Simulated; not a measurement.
# V_B-H2 in BP (F-43m), charge −1

How does the lattice of BP (F-43m) respond to V_B-H2 at charge −1, and which states lie at the filling edge? The model is a cell of 54 host atoms with 1 B taken out and 2 H put in.

Main program and level: unnamed code; plane-wave PAW DFT, r2SCAN; relaxation and single points of a defect supercell at fixed charge in a uniform background.

## 1. The starting structure

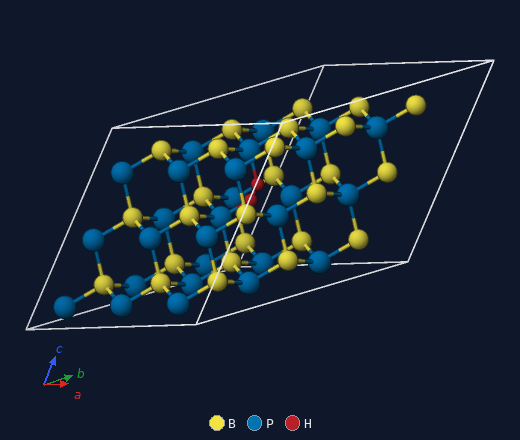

Start, viewed from a free direction; boron yellow, phosphorus blue, hydrogen red.

The cell holds 55 atoms: 26 B, 27 P and 2 H. Cell: a = 9.623 Å, b = 9.623 Å, c = 9.623 Å, α = 60.0°, β = 60.0°, γ = 60.0°. It derives from BP (space group F-43m). Nearest the centre at fractional (0.667, 0.333, 0.667): H55 at 0.46 Å, H54 at 0.46 Å, P22 at 1.96 Å, P24 at 1.96 Å, P40 at 1.96 Å, P28 at 1.96 Å, B35 at 3.21 Å, B29 at 3.21 Å. The cell carries charge −1.

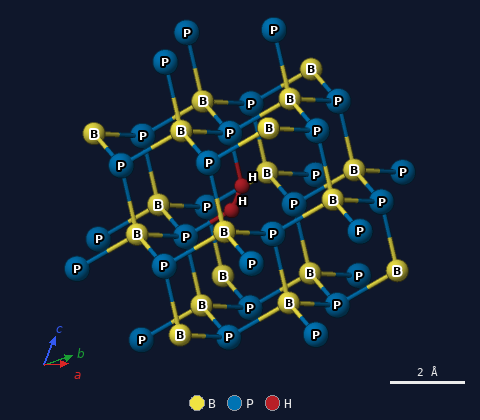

The atoms within 5 Å of the centre.

As a file:

```xyz
55
Lattice="0.0000 6.8046 6.8046 6.8046 0.0000 6.8046 6.8046 6.8046 0.0000" Properties=species:S:1:pos:R:3 pbc="T T T"
B     0.0000    0.0000    0.0000
P     3.4023    3.4023    3.4023
B     2.2682    2.2682    0.0000
P     5.6705    5.6705    3.4023
B     4.5364    4.5364    0.0000
P     7.9386    7.9386    3.4023
B     2.2682    0.0000    2.2682
P     5.6705    3.4023    5.6705
B     4.5364    2.2682    2.2682
P     7.9386    5.6705    5.6705
B     6.8046    4.5364    2.2682
P    10.2068    7.9386    5.6705
B     4.5364    0.0000    4.5364
P     7.9386    3.4023    7.9386
B     6.8046    2.2682    4.5364
P    10.2068    5.6705    7.9386
B     9.0727    4.5364    4.5364
P    12.4750    7.9386    7.9386
B     0.0000    2.2682    2.2682
P     3.4023    5.6705    5.6705
B     2.2682    4.5364    2.2682
P     5.6705    7.9386    5.6705
B     4.5364    6.8046    2.2682
P     7.9386   10.2068    5.6705
B     2.2682    2.2682    4.5364
P     5.6705    5.6705    7.9386
B     4.5364    4.5364    4.5364
P     7.9386    7.9386    7.9386
B     6.8046    6.8046    4.5364
P    10.2068   10.2068    7.9386
B     4.5364    2.2682    6.8046
P     7.9386    5.6705   10.2068
B     6.8046    4.5364    6.8046
P    10.2068    7.9386   10.2068
B     9.0727    6.8046    6.8046
P    12.4750   10.2068   10.2068
B     0.0000    4.5364    4.5364
P     3.4023    7.9386    7.9386
B     2.2682    6.8046    4.5364
P     5.6705   10.2068    7.9386
B     4.5364    9.0727    4.5364
P     7.9386   12.4750    7.9386
B     2.2682    4.5364    6.8046
P     5.6705    7.9386   10.2068
B     4.5364    6.8046    6.8046
P     7.9386   10.2068   10.2068
P    10.2068   12.4750   10.2068
B     4.5364    4.5364    9.0727
P     7.9386    7.9386   12.4750
B     6.8046    6.8046    9.0727
P    10.2068   10.2068   12.4750
B     9.0727    9.0727    9.0727
P    12.4750   12.4750   12.4750
H     6.5373    8.8055    6.5373
H     7.0718    9.3400    6.5373
```

Known beforehand: the electronic dielectric constant, 9.31, and the static one, 9.42, computed on the host (DFPT, PBEsol, on the r2SCAN cell), and a cell off the functional's own equilibrium shifts the ionic part.

The cell's shortest repeat is 9.6 Å.

The total moment is held at 2 μB.

## 2. Geometry, r2SCAN

Each atom starts 0.05 Å or so off its site in a random direction: a symmetric start keeps its symmetry, and would miss off-centre moves and Jahn–Teller distortions. Forces are taken on a 2×2×2 shifted mesh. The cell holds 1 electron more than the neutral one, with a uniform background that keeps it neutral on the whole. The moment is locked at 2 μB to get this spin state; other moments, where tried, are runs of their own.

Input file qm1_M2.relax/input.yaml:

```yaml
crystal:
  lattice:
    - [0.0, 2.26818541, 2.26818541]
    - [2.26818541, 0.0, 2.26818541]
    - [2.26818541, 2.26818541, 0.0]
  atoms:
    - { symbol: B, position: [0.0, 0.0, 0.0] }
    - { symbol: P, position: [0.75, 0.75, 0.75] }
  supercell: [3, 3, 3]
  defects:
    - { vacancy: 46 }
    - { interstitial: { symbol: H, position: [0.647028, 0.313695, 0.647028] } }
    - { interstitial: { symbol: H, position: [0.647028, 0.313695, 0.725582] } }
total_charge: -1
basis:
  ecutwfc: 500
  xc_grid: 2
hamiltonian:
  xc: r2scan
  pseudopotentials: { kind: paw, paw: { folder: soft_1 } }
kpoints:
  mp_grid: { grid: [2, 2, 2], shift: [0.5, 0.5, 0.5] }
magnetization:
  spin_polarized: true
  initial_magnetization: 2
  spin_locking: { lock_magnetization: hard }
scf:
  occupations: { method: fixed }
  max_iter: 60
output:
  forces: true
  charged_corrections:
    epsilon: 9.31
    static_epsilon: 9.42
    defect_position: [0.666667, 0.333333, 0.666667]
relax:
  f_tol: 0.02
  max_steps: 80
  random_displacement: { amplitude: 0.05, seed: 1521 }
checkpoint:
  write: "../qm1_M2.relax.run"
  compress: false
  write_wavefunctions: true
  write_every: 100000
```

Started as:

```sh
$ dft run input.yaml --threads 4 --pin off --max-ram 7536MiB --backend cpu --events-out ev --progress --plain --runs-dir out
```

Numbers of over 12 decimals in the logs are rounded to 6 here.

What it wrote:

```text
[... repeated set-up lines and file paths are left out, and long positions are rounded to six places ...]
Warning: This run holds its total moment fixed (magnetization.spin_locking.lock_magnetization: hard) and mixes its density by anderson or broyden (scf.mixing.algorithm, typed or taken by auto). [...]
Engine: dft, aarch64-unknown-linux-gnu
Pseudopotentials: kind: paw
Pseudopotential: B, paw, valence charge 3, recommended cutoff 500 eV (meta_gga), soft_1/B.paw
Pseudopotential: P, paw, valence charge 5, recommended cutoff 500 eV (meta_gga), soft_1/P.paw
Pseudopotential: H, paw, valence charge 1, recommended cutoff 500 eV (meta_gga), soft_1/H.paw
Functional definition: r2SCAN
  parameter k0 = 0.174
  parameter k1 = 0.065
  parameter a1 = 4.9479
  exchange = r2scan_x(k0 = k0, k1 = k1, a1 = a1)
  correlation = r2scan_c
Crystal: 55 atoms, lattice volume = 630.129 Å³
Basis set: ecut = 500 eV, 16049 PW (Γ), exchange–correlation on 144×144×144 points (8 copies of the dense FFT grid, shifted against one another)
Bands: 164, of which v1, the nominal top of the filled ones, is band 108 counted from 1 (107 counted from 0)
Symmetry: 1 space group operations
k-points: 4 of 8 (time reversal used)
Non-local potential: B, projectors of the file, l = 0: 2, l = 1: 2, l = 2: 1
Non-local potential: P, projectors of the file, l = 0: 2, l = 1: 2, l = 2: 1
Non-local potential: H, projectors of the file, l = 0: 2, l = 1: 1
PAW form: soft (Blöchl's): semilocal exchange-correlation on the pseudo side does not see the compensation charge
PAW frozen core: B, regenerated for the run's functional (the file was generated under x = pbe(κ = 0.804, μ = 0.219515), c = pbe(β = 0.066725))
PAW frozen core: P, regenerated for the run's functional (the file was generated under x = pbe(κ = 0.804, μ = 0.219515), c = pbe(β = 0.066725))
PAW one-centre angular grid: B, 302 points (default); XC on 223 of its mesh's 2233 points in the sphere
PAW one-centre angular grid: P, 302 points (default); XC on 160 Gauss nodes
PAW one-centre angular grid: H, 302 points (default); XC on 160 Gauss nodes
Initial density: superposition of atomic densities (chi_scale 0.1, normalization cell)
Starting moments: Σ|m| = 2 μB on 55 of 55 sites
Initial wavefunctions: pseudopotential atomic-orbital guess
Functional: x = r2scan, c = r2scan; τ floored in thin density (d = 2e-4 eV/Å³)
SCF iter   1: F=—  HF=-24617.985606 eV  |F-HF|=—  |Δ(HF+E_count)|=         —  Δρ=4.24e-2 (↑4.20e-2 ↓4.24e-2)  dr2=4.76e1  dr2_τ=1.40e0  dr2_m=4.52e-2  M=2.000 μB ∫|m|=2.000 μB  β_m=1.20  ethr=3.10e-3  ⟨swp⟩=5.8  Hψ=4707  notcnv=0  defer=400
preconditioner: auto → Resta (q_TF=auto, 2.282 Å⁻¹)  ε∞=4.4  [insulator: Δε(μ)=0.060 eV  Ē_g=11.750 eV  n_scr=136 (ndim 8)  ℏωp=21.7 eV  f_vac=0.000  ε∞_Penn≈4.4]
spin=Collinear: Resta preconditioning applied to the charge; magnetization (m = ρ↑ − ρ↓) channel mixes plain (no charge-response kernel on spin).
SCF iter   2: F=—  HF=-24611.867250 eV  |F-HF|=—  |Δ(HF+E_count)|=    6.12e0  Δρ=2.92e-2 (↑2.92e-2 ↓2.92e-2)  dr2=2.15e1  dr2_τ=4.80e-2  dr2_m=8.24e-4  M=2.000 μB ∫|m|=2.009 μB  β_m=1.20  ethr=3.10e-3  ⟨swp⟩=2.0  Hψ=2049  notcnv=0  defer=413  κ⁻¹=1.0e0(r=1)
SCF iter   3: F=—  HF=-24608.632997 eV  |F-HF|=—  |Δ(HF+E_count)|=    3.23e0  Δρ=1.03e-2 (↑1.02e-2 ↓1.03e-2)  dr2=2.40e0  dr2_τ=9.88e-3  dr2_m=9.21e-4  M=2.000 μB ∫|m|=2.032 μB  β_m=1.20  ethr=3.10e-3  ⟨swp⟩=2.0  Hψ=1832  notcnv=0  defer=408  κ⁻¹=6.5e-2(r=2)
SCF iter   4: F=—  HF=-24608.550520 eV  |F-HF|=—  |Δ(HF+E_count)|=   8.25e-2  Δρ=5.07e-3 (↑5.03e-3 ↓5.07e-3)  dr2=6.58e-1  dr2_τ=1.97e-3  dr2_m=1.29e-4  M=2.000 μB ∫|m|=2.025 μB  β_m=1.20  ethr=1.11e-3  ⟨swp⟩=3.0  Hψ=1816  notcnv=0  defer=430  κ⁻¹=7.1e-3(r=3)
SCF iter   5: F=—  HF=-24608.522422 eV  |F-HF|=—  |Δ(HF+E_count)|=   2.81e-2  Δρ=1.00e-3 (↑9.44e-4 ↓1.00e-3)  dr2=1.60e-2  dr2_τ=3.90e-4  dr2_m=2.92e-4  M=2.000 μB ∫|m|=2.017 μB  β_m=1.20  ethr=3.05e-4  ⟨swp⟩=3.0  Hψ=1863  notcnv=0  defer=432  κ⁻¹=1.3e-4(r=4)
SCF iter   6: F=—  HF=-24608.527516 eV  |F-HF|=—  |Δ(HF+E_count)|=   5.09e-3  Δρ=6.23e-4 (↑6.23e-4 ↓6.09e-4)  dr2=4.80e-3  dr2_τ=1.25e-4  dr2_m=3.30e-5  M=2.000 μB ∫|m|=2.021 μB  β_m=1.20  ethr=7.39e-6  ⟨swp⟩=3.0  Hψ=1632  notcnv=0  defer=432  κ⁻¹=7.4e-5(r=5)
SCF iter   7: F=—  HF=-24608.529638 eV  |F-HF|=—  |Δ(HF+E_count)|=   2.12e-3  Δρ=2.69e-4 (↑2.61e-4 ↓2.69e-4)  dr2=8.89e-4  dr2_τ=2.13e-5  dr2_m=1.88e-5  M=2.000 μB ∫|m|=2.022 μB  β_m=1.20  ethr=2.22e-6  ⟨swp⟩=2.4  Hψ=2048  notcnv=0  defer=432  κ⁻¹=2.1e-5(r=6)
SCF iter   8: F=—  HF=-24608.530205 eV  |F-HF|=—  |Δ(HF+E_count)|=   5.67e-4  Δρ=1.20e-4 (↑1.20e-4 ↓1.17e-4)  dr2=2.14e-4  dr2_τ=2.65e-6  dr2_m=9.39e-7  M=2.000 μB ∫|m|=2.020 μB  β_m=1.20  ethr=4.12e-7  ⟨swp⟩=2.4  Hψ=1749  notcnv=0  defer=432  κ⁻¹=5.8e-6(r=7)
SCF iter   9: F=—  HF=-24608.530332 eV  |F-HF|=—  |Δ(HF+E_count)|=   1.27e-4  Δρ=2.67e-5 (↑2.58e-5 ↓2.67e-5)  dr2=1.08e-5  dr2_τ=1.94e-7  dr2_m=6.32e-7  M=2.000 μB ∫|m|=2.020 μB  β_m=1.20  ethr=9.89e-8  ⟨swp⟩=2.4  Hψ=1802  notcnv=0  defer=432  κ⁻¹=6.8e-7(r=8)
SCF iter  10: F=—  HF=-24608.530336 eV  |F-HF|=—  |Δ(HF+E_count)|=   3.80e-6  Δρ=1.26e-5 (↑1.23e-5 ↓1.26e-5)  dr2=3.34e-6  dr2_τ=1.18e-7  dr2_m=2.26e-8  M=2.000 μB ∫|m|=2.020 μB  β_m=1.20  ethr=4.63e-9  ⟨swp⟩=4.9  Hψ=3430  notcnv=0  κ⁻¹=1.4e-7(r=8)
SCF iter  11: F=-24608.530334 eV  HF=-24608.530334 eV  |F-HF|=3.18e-7  |Δ(HF+E_count)|=   2.18e-6  Δρ=4.83e-6 (↑4.83e-6 ↓4.54e-6)  dr2=2.52e-7  dr2_τ=3.09e-8  dr2_m=2.17e-8  M=2.000 μB ∫|m|=2.020 μB  ethr=1.55e-9  ⟨swp⟩=4.0  Hψ=3047  notcnv=0
SCF 1 converged in 11 iterations: F = -24608.530334 eV  dr2 = 2.52e-7
  greatest PAW one-centre occupation: 0.786 electrons in one spin orbital (limit 2), on the P atom at site 27 (counted from 0), in its partial waves of l = 0
relax step   1: F+E_penalty+E_count = -24608.53033351 eV  Δ(F+E_penalty+E_count) = +0.000e0 eV  max|allowed force component| = 4.555e0 eV/Å  Δτ_max = 0.0000 Å  (11 SCF iters, dr2 threshold 1.00e-5 eV, accepted)
[... the SCF cycles and remarks between the steps are left out from here to the last step ...]
relax step   2: F+E_penalty+E_count = -24610.61246813 eV  Δ(F+E_penalty+E_count) = -2.082e0 eV  max|allowed force component| = 2.134e0 eV/Å  Δτ_max = 0.1931 Å  (8 SCF iters, dr2 threshold 1.00e-4 eV, accepted)
relax step   3: F+E_penalty+E_count = -24611.34956226 eV  Δ(F+E_penalty+E_count) = -7.371e-1 eV  max|allowed force component| = 1.149e0 eV/Å  Δτ_max = 0.1234 Å  (8 SCF iters, dr2 threshold 1.00e-4 eV, accepted)
[...]
SCF iter   3: F=—  HF=-24611.615829 eV  |F-HF|=—  |Δ(HF+E_count)|=   3.65e-5  Δρ=1.14e-4 (↑1.14e-4 ↓1.13e-4)  dr2=1.76e-4  dr2_τ=1.25e-6  dr2_m=4.03e-7  M=2.000 μB ∫|m|=2.023 μB  β_m=1.20  ethr=5.52e-7  ⟨swp⟩=2.6  Hψ=1603  notcnv=0  defer=430  κ⁻¹=1.6e-1(r=2)
SCF iter   4: F=—  HF=-24611.615847 eV  |F-HF|=—  |Δ(HF+E_count)|=   1.78e-5  Δρ=2.44e-5 (↑2.44e-5 ↓2.38e-5)  dr2=1.51e-5  dr2_τ=4.24e-8  dr2_m=1.21e-7  M=2.000 μB ∫|m|=2.023 μB  β_m=1.20  ethr=8.17e-8  ⟨swp⟩=2.0  Hψ=1583  notcnv=0  defer=423  κ⁻¹=5.5e-3(r=3)
SCF iter   5: F=—  HF=-24611.615644 eV  |F-HF|=—  |Δ(HF+E_count)|=   2.03e-4  Δρ=1.04e-5 (↑1.04e-5 ↓1.04e-5)  dr2=2.34e-6  dr2_τ=2.06e-8  dr2_m=5.42e-8  M=2.000 μB ∫|m|=2.023 μB  β_m=1.20  ethr=7.01e-9  ⟨swp⟩=3.0  Hψ=1705  notcnv=0  defer=418  κ⁻¹=1.6e-3(r=4)
SCF iter   6: F=—  HF=-24611.615645 eV  |F-HF|=—  |Δ(HF+E_count)|=   6.51e-7  Δρ=5.22e-6 (↑5.22e-6 ↓5.22e-6)  dr2=5.51e-7  dr2_τ=5.00e-9  dr2_m=1.16e-8  M=2.000 μB ∫|m|=2.023 μB  β_m=1.20  ethr=1.08e-9  ⟨swp⟩=2.4  Hψ=1746  notcnv=0  defer=418  κ⁻¹=4.1e-4(r=5)
SCF iter   7: F=—  HF=-24611.615645 eV  |F-HF|=—  |Δ(HF+E_count)|=   2.51e-7  Δρ=2.54e-6 (↑2.48e-6 ↓2.54e-6)  dr2=1.33e-7  dr2_τ=1.10e-9  dr2_m=1.27e-9  M=2.000 μB ∫|m|=2.023 μB  β_m=1.20  ethr=2.55e-10  ⟨swp⟩=3.0  Hψ=1734  notcnv=0  defer=418  κ⁻¹=5.5e-5(r=6)
SCF iter   8: F=—  HF=-24611.615645 eV  |F-HF|=—  |Δ(HF+E_count)|=   7.41e-8  Δρ=1.05e-6 (↑1.05e-6 ↓1.03e-6)  dr2=1.72e-8  dr2_τ=2.54e-10  dr2_m=5.65e-10  M=2.000 μB ∫|m|=2.023 μB  β_m=1.20  ethr=4.63e-11  ⟨swp⟩=4.9  Hψ=3427  notcnv=0  κ⁻¹=1.6e-5(r=7)
SCF iter   9: F=-24611.615645 eV  HF=-24611.615645 eV  |F-HF|=2.09e-9  |Δ(HF+E_count)|=   1.32e-8  Δρ=5.23e-7 (↑5.22e-7 ↓5.23e-7)  dr2=5.24e-9  dr2_τ=4.72e-11  dr2_m=4.35e-11  M=2.000 μB ∫|m|=2.023 μB  ethr=7.97e-12  ⟨swp⟩=4.0  Hψ=2928  notcnv=0
SCF 7 converged in 9 iterations: F = -24611.615645 eV  dr2 = 5.24e-9
relax step   7: F+E_penalty+E_count = -24611.61564488 eV  Δ(F+E_penalty+E_count) = -3.784e-3 eV  max|allowed force component| = 1.467e-2 eV/Å  Δτ_max = 0.0224 Å  (9 SCF iters, accepted)
NSCF: frozen V_eff on 4 k-points
the band table was solved once a step of the walk had ended and its energy, with any forces and stress, was formed, with the checks that follow a solve (8043 applications of the Hamiltonian). They found nothing against the state; [...]
iter 1 solved again at ethr=2.43e-12 eV; its pass at ethr=3.10e-3 eV (dr2=5.25e-9 eV) is discarded
SCF iter   1: F=—  HF=-24611.615645 eV  |F-HF|=—  |Δ(HF+E_count)|=         —  Δρ=5.24e-7 (↑5.22e-7 ↓5.24e-7)  dr2=5.25e-9  dr2_τ=4.72e-11  dr2_m=4.42e-11  M=2.000 μB ∫|m|=2.023 μB  β_m=1.20  ethr=2.43e-12  ⟨swp⟩=1.0  Hψ=3656  notcnv=0
SCF iter   2: F=-24611.615645 eV  HF=-24611.615645 eV  |F-HF|=1.48e-9  |Δ(HF+E_count)|=   1.25e-9  Δρ=3.91e-7 (↑3.90e-7 ↓3.91e-7)  dr2=2.95e-9  dr2_τ=2.33e-11  dr2_m=2.79e-12  M=2.000 μB ∫|m|=2.023 μB  ethr=2.43e-12  ⟨swp⟩=2.6  Hψ=2213  notcnv=0
SCF 8 converged in 2 iterations: F = -24611.615645 eV  dr2 = 2.95e-9
NSCF: frozen V_eff on 4 k-points
the band table was solved once a step of the walk had ended and its energy, with any forces and stress, was formed, with the checks that follow a solve (4900 applications of the Hamiltonian). They found nothing against the state; [...]
SCF converged after 2 iterations
Stability not checked: this state was not tested for a lower state beside it, because the mixer in use, unlike msr1, does not test its closes by its own steps (another_mixer; see scf.mixing.algorithm and scf.lower_state_search)
Magnetization: 2.0000 μB (109.0000 up, 107.0000 down)
Absolute magnetization: 2.0244 μB (∫|ρ↑−ρ↓|, with the PAW one-centre terms)
Spin contamination: 0.0052 ħ² per cell (⟨S²⟩ above its minimum at these occupations)
Per-site moments (μB) at R_I (Å): [(0.00623243, 0.809328), (0.017635, 0.806227), (0.00637061, 0.809082), [... 52 left out ...]
Free energy (F): -24611.615645 eV
Harris-Foulkes:  -24611.615645 eV  (|F-HF|=1.48e-9)
Internal energy: -24611.615645 eV  (E = F + TS)
E sigma→0 (E₀):  -24611.615645 eV
Fermi energy:    10.086907 (↑ 10.761350, ↓ 9.247153) eV
--- Per-component energies (eV) ---
  E_band       = 492.955523
  E_kinetic    = 3261.573660
  E_local      = -1682.895853  (includes V_loc(G=0)·N_el)
  E_nonlocal   = 1047.594573
  E_hartree    = 477.142900
  E_xc         = -2739.582926
  E_vxc        = -2945.341510  (∫ρ·V_xc dr)
  E_paw        = -17354.745974  (= ΣΔE_a)
  E_vpaw       = -276.298216  (= ΣTr[D̂ρ^β])
  E_aug_tail   = -0.000146  (compensation charges beyond the density's cutoff)
  E_vtau       = 134.037197  (kinetic-family band-sum trace: ∫τ·v_τ [+ j·A + Jᵃ·Aᵃ] dr)
  E_ewald      = -7617.769640
  E_core_change = -2.932238  (= ΣΔE_core)
  E_smearing   = -0.000000  (= −TS)
  E_closure    = 0.000000  (closes the sum)
  E_deformation_potential = -16.129116  (in the stress; not in F)
  Σ components = -24611.615645   (vs F -24611.615645, Δ=0.00e0)
--- Forces (eV/Å), atoms counted from 1 ---
  atom   1  B     -0.00039777     0.00062525     0.00202017
  atom   2  P     -0.00248993    -0.00230477     0.00501896
  [... 19 atoms left out ...]
  atom  22  P      0.00847874     0.00410315    -0.00764835
  [... 1 atom left out ...]
  atom  24  P     -0.01119729    -0.01101816     0.00673059
  [... 3 atoms left out ...]
  atom  28  P      0.00504078    -0.00271629     0.00037239
  atom  29  B      0.00224605     0.00256823    -0.00146008
  [... 5 atoms left out ...]
  atom  35  B      0.00403037    -0.00164719     0.00202003
  [... 4 atoms left out ...]
  atom  40  P     -0.00714193     0.00355097     0.00451899
  atom  41  B     -0.00160055     0.00168186    -0.00299394
  [... 3 atoms left out ...]
  atom  45  B     -0.00042513    -0.00190296    -0.00448769
  [... 8 atoms left out ...]
  atom  54  H      0.00751847     0.00670138     0.00264865
  atom  55  H     -0.00634940    -0.00582091    -0.01470592
  max |Σ_I F_I| component: 2.98e-3 eV/Å
--- Charged-cell corrections in eV (Makov–Payne, q = -1.000 e, ε = 9.420) ---
  F (periodic)     = -24611.615645  (uncorrected; the corrections below are reported, never added to it)
  E_corr1          = +0.257494  (monopole, q²α_M/2εL)
  F Makov-Payne    = -24611.358151  (F + E_corr1; no measured alignment; for a localised charge, not one spread in a band: unchecked)
  no potential alignment in this run, which stands beside a crystal: run the host's input off dft write-host-input, and read the two finished runs by dft place-levels (neither reads a slab, a wire or a sheet, whose cell leaves a vacuum)
--- Band table (eV; the first three rows and the last of 8) ---
  k-point 0 ↑: bands = ["-7.1025", "-6.0798", "-5.4671", "-5.4004", [... 156 left out ...] "15.6538", "15.6591", "16.6576", "16.6591"]
  k-point 1 ↑: bands = ["-6.7617", "-6.4112", "-6.0565", "-5.7350", [... 156 left out ...] "15.6398", "15.6677", "15.7116", "15.7427"]
  [... further k-points left out ...]
--- Relaxed structure (7 steps of the walk, 6 accepted, 0 SCFs on fresh bases) ---
  F+E_penalty+E_count = -24611.61564488 eV   max|allowed force component| = 1.467e-2 eV/Å
  atoms:
    - { symbol: B, position: [-0.000174, 0.000352, -0.000238] }
    - { symbol: P, position: [0.248610, 0.250134, 0.250091] }
    [... 19 atoms left out ...]
    - { symbol: P, position: [0.576376, 0.243181, 0.573569] }
    [... 1 atom left out ...]
    - { symbol: P, position: [0.576968, 0.244030, 0.938115] }
    [... 3 atoms left out ...]
    - { symbol: P, position: [0.584282, 0.591360, 0.578407] }
    - { symbol: B, position: [0.330961, 0.333696, 0.665955] }
    [... 5 atoms left out ...]
    - { symbol: B, position: [0.335677, 0.665536, 0.665590] }
    [... 4 atoms left out ...]
    - { symbol: P, position: [0.924341, 0.251281, 0.578459] }
    - { symbol: B, position: [0.666733, -0.002186, 0.665967] }
    [... 3 atoms left out ...]
    - { symbol: B, position: [0.666258, 0.333182, 0.328894] }
    [... 8 atoms left out ...]
    - { symbol: H, position: [0.645914, 0.311892, 0.611955] }
    - { symbol: H, position: [0.648402, 0.316322, 0.761069] }
```

Wall time 7.5 min (4 threads of Arm Neoverse V1, shared host); peak memory 3.5 GiB.

(Part 1 of 2 ends here.)

[Logs are printed without paths, hosts, clocks, repeated set-up lines and the standing remarks that a program may print on its own settings, such as how far it seeks lower states.]

[Hosts, paths, dates, database ids (printed as entryN), source tags and the programs' standing remarks are cut or masked in the printed files.]

[A defect's name tells the site on which it was built; relaxed atoms can leave that site.]

[For some hosts the program warned that the k-mesh of the response run may be too coarse for force constants and the static dielectric constant; such warnings are not shown here.]
